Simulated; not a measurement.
# Run report: CsAu, single-point calculation

CsAu (P4mm, 2 atoms in the cell), computed with DFT PBEsol, scalar-relativistic, plane waves, PAW, no spin polarisation.

The structure derives from an entry of the Crystallography Open Database. It belongs to a series of runs on one base structure; here: one atom moved.

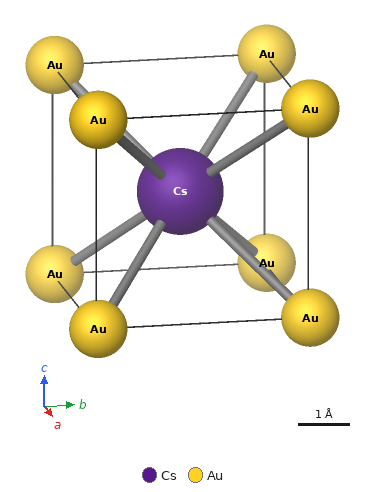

The input geometry (ball-and-stick view of the cell of the calculation, seen slightly off an axis). Near neighbours in the crystal (not all of them lie inside the picture): Cs has 8 Au at 3.66 to 3.71 Å; Au has 8 Cs at 3.66 to 3.71 Å.

## The input
```yaml
crystal:
  lattice:
    - [4.258, 0.0, 0.0]
    - [0.0, 4.258, 0.0]
    - [0.0, 0.0, 4.258]
  atoms:
    - { symbol: Cs, position: [0.5, 0.5, 0.5] }
    - { symbol: Au, position: [0.0, 0.0105683419, 0.0] }
basis:
  ecutwfc: 420
kpoints:
  mp_grid: { grid: [6, 6, 6] }
hamiltonian:
  xc: pbesol
scf:
  occupations: { method: gaussian, width: 0.02 }
output:
  forces: true
  stress: true
  eigenvalues: true
```

Launch command:
```bash
dft run input.yaml --threads 1 --pin off --max-ram 1331MiB --backend cpu --events-out ev --progress --plain --runs-dir out
```

## Output
```
Engine: dft, x86_64-unknown-linux-gnu
Pseudopotentials: kind: paw
Pseudopotential: Cs, paw, valence charge 9, recommended cutoff 420 eV (normal), Cs.paw
Pseudopotential: Au, paw, valence charge 19, recommended cutoff 420 eV (normal), Au.paw
Functional definition: PBEsol
  exchange = pbesol_x
  correlation = pbesol_c
Crystal: 2 atoms, lattice volume = 77.200 Å³
Basis set: ecut = 420 eV, 1503 PW (Γ), exchange–correlation on 60×60×60 points (8 copies of the dense FFT grid, shifted against one another)
Bands: 18, of which v1, the nominal top of the filled ones, is band 14 counted from 1 (13 counted from 0)
Symmetry: 8 space group operations
Space group: P4mm (ITA 99), of the structure as read, at distance tolerance 4.3e-5 Å
k-points: 40 of 216 (time reversal used)
Non-local potential: Cs, projectors of the file, l = 0: 3, l = 1: 2, l = 2: 2, l = 3: 2
Non-local potential: Au, projectors of the file, l = 0: 3, l = 1: 2, l = 2: 2, l = 3: 1
PAW form: soft (Blöchl's): semilocal exchange-correlation on the pseudo side does not see the compensation charge
PAW frozen core: Cs, regenerated for the run's functional, and the local potential with it (the file was generated under x = pbe(κ = 0.804, μ = 0.2195149727645171), c = pbe(β = 0.06672455060314922))
PAW frozen core: Au, regenerated for the run's functional, and the local potential with it (the file was generated under x = pbe(κ = 0.804, μ = 0.2195149727645171), c = pbe(β = 0.06672455060314922))
PAW one-centre angular grid: Cs, 194 points (default); XC on 64 Gauss nodes
PAW one-centre angular grid: Au, 590 points (default); XC on 64 Gauss nodes
Initial density: superposition of atomic densities (neutral atoms: chi_scale 0, normalization atom), corrected by the library's trained network
Initial wavefunctions: pseudopotential atomic-orbital guess
Functional: x = pbesol(κ = 0.804, μ = 0.12345679012345678), c = pbesol(β = 0.046)
SCF iter   1: F=—  HF=-18593.218117 eV  |F-HF|=—  |Δ(HF+E_count)|=         —  Δρ=1.82e-3  dr2=3.91e-3  ethr=1.77e-3  ⟨swp⟩=6.3  Hψ=3789  notcnv=0
preconditioner: auto → Resta (q_TF=auto, 2.304 Å⁻¹)  ε∞=5.9  [insulator: Δε(μ)=0.885 eV  Ē_g=8.114 eV  σ=0.020 eV  W_gap=1.00  n_scr=18 (ndim 8)  ℏωp=17.9 eV  f_vac=0.000  D(μ)=0.00/eV (n_scr^D=0)  ε∞_Penn≈5.9]
SCF iter   2: F=—  HF=-18593.218649 eV  |F-HF|=—  |Δ(HF+E_count)|=   5.32e-4  Δρ=8.83e-4  dr2=7.42e-4  ethr=1.40e-5  ⟨swp⟩=2.1  Hψ=1501  notcnv=0
SCF iter   3: F=—  HF=-18593.218759 eV  |F-HF|=—  |Δ(HF+E_count)|=   1.10e-4  Δρ=3.13e-4  dr2=1.01e-4  ethr=2.65e-6  ⟨swp⟩=2.4  Hψ=1006  notcnv=0
SCF iter   4: F=—  HF=-18593.218814 eV  |F-HF|=—  |Δ(HF+E_count)|=   5.51e-5  Δρ=7.20e-5  dr2=3.72e-6  ethr=3.60e-7  ⟨swp⟩=2.1  Hψ=1006  notcnv=0
SCF iter   5: F=—  HF=-18593.218819 eV  |F-HF|=—  |Δ(HF+E_count)|=   4.59e-6  Δρ=1.94e-5  dr2=3.59e-7  ethr=1.33e-8  ⟨swp⟩=2.0  Hψ=1114  notcnv=0
SCF iter   6: F=-18593.218819 eV  HF=-18593.218819 eV  |F-HF|=3.07e-8  |Δ(HF+E_count)|=   8.38e-8  Δρ=7.46e-6  dr2=5.28e-8  ethr=3.57e-10  ⟨swp⟩=6.0  Hψ=3261  notcnv=0
SCF 1 converged in 6 iterations: F = -18593.218819 eV  dr2 = 5.28e-8
  greatest PAW one-centre occupation: 1.001 electrons in one spin orbital (limit 2), on the Au atom at site 1 (counted from 0), in its partial waves of l = 0
SCF converged after 6 iterations
Free energy (F): -18593.218819 eV
Harris-Foulkes:  -18593.218819 eV  (|F-HF|=3.07e-8)
Internal energy: -18593.218819 eV  (E = F + TS)
E sigma→0 (E₀):  -18593.218819 eV
Fermi energy:    7.394938 eV
--- Per-component energies (eV) ---
  E_band       = -459.245587
  E_kinetic    = 750.721109
  E_local      = -3308.489637  (includes V_loc(G=0)·N_el)
  E_nonlocal   = 108.069494
  E_hartree    = 1389.560624
  E_xc         = -399.121341
  E_vxc        = -400.420622  (∫ρ·V_xc dr)
  E_paw        = -14550.276952  (= ΣΔE_a)
  E_vpaw       = -388.233499  (= ΣTr[D̂ρ^β])
  E_aug_tail   = 0.001377  (compensation charges beyond the density's cutoff)
  E_ewald      = -2584.137132
  E_core_change = 0.453639  (= ΣΔE_core)
  E_smearing   = -0.000000  (= −TS)
  E_closure    = -0.000000  (closes the sum)
  Σ components = -18593.218819   (vs F -18593.218819, Δ=0.00e0)
--- Forces (eV/Å), atoms counted from 1 ---
  atom   1  Cs     0.00000000     0.03310289     0.00000000
  atom   2  Au    -0.00000000    -0.03311752     0.00000000
  max |Σ_I F_I| component: 1.46e-5 eV/Å
--- Stress (GPa, compression-positive) ---
       -0.837669       0.000000       0.000000
        0.000000      -0.841133       0.000000
        0.000000       0.000000      -0.837669
  P = ⅓ Tr σ = -0.8388 GPa (-8.388 kbar)
--- Band table (eV; the first three rows and the last of 40) ---
  k-point 0: bands = ["-96.6449", "-48.0505", "-48.0505", "-48.0503", "-14.4566", "-0.9965", "-0.9962", "-0.9962", "3.8780", "4.4459", "4.4472", "4.8644", "4.8653", "4.8653", "10.9482", "10.9554", "13.4013", "13.4013"]
  k-point 1: bands = ["-96.6449", "-48.0506", "-48.0505", "-48.0503", "-14.4429", "-1.2410", "-0.9841", "-0.9840", "4.2653", "4.4711", "4.5591", "4.8666", "4.8689", "4.8746", "10.6399", "10.9458", "12.6593", "12.6667"]
  k-point 2: bands = ["-96.6449", "-48.0508", "-48.0505", "-48.0503", "-14.4153", "-1.6638", "-0.9594", "-0.9594", "4.5206", "4.7382", "4.8780", "4.8790", "4.8895", "5.2384", "9.0148", "10.9372", "11.7577", "11.7633"]
  k-point 39: bands = ["-96.6449", "-48.0509", "-48.0509", "-48.0507", "-14.3027", "-1.5373", "-1.5373", "-1.5372", "4.8890", "4.8891", "4.8891", "5.0994", "5.0997", "6.9483", "8.4794", "8.4794", "8.4820", "15.8958"]
```

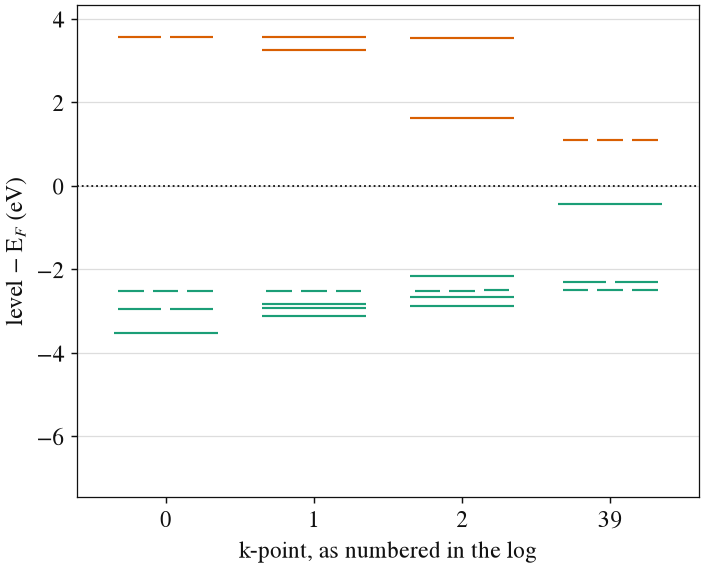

Kohn–Sham levels near the Fermi level (dotted) at the few k-points that the log prints; levels within 0.02 eV of each other stand side by side. Among these points the highest filled and lowest empty levels are 1.53 eV apart; the gap on the full mesh, 0.89 eV, has an edge at a point that isn't printed.

## Summary

| quantity | value |
| --- | --- |
| outcome | converged |
| space group (tolerance 0.01 Å) | P4mm (99) |
| electrons treated | 28 |
| free energy | −18593.2188 eV |
| Fermi energy | 7.395 eV |
| gap on the k-point mesh | 0.89 eV |
| pressure | −0.84 GPa |
| largest force (length of the vector) | 0.033 eV/Å |
| hardware | 1 thread of an x86-64 CPU, shared host |
| wall time | 5 s |
| peak memory | 0.43 GiB |

## Remarks

Spin–orbit coupling is left out, which matters for Au.
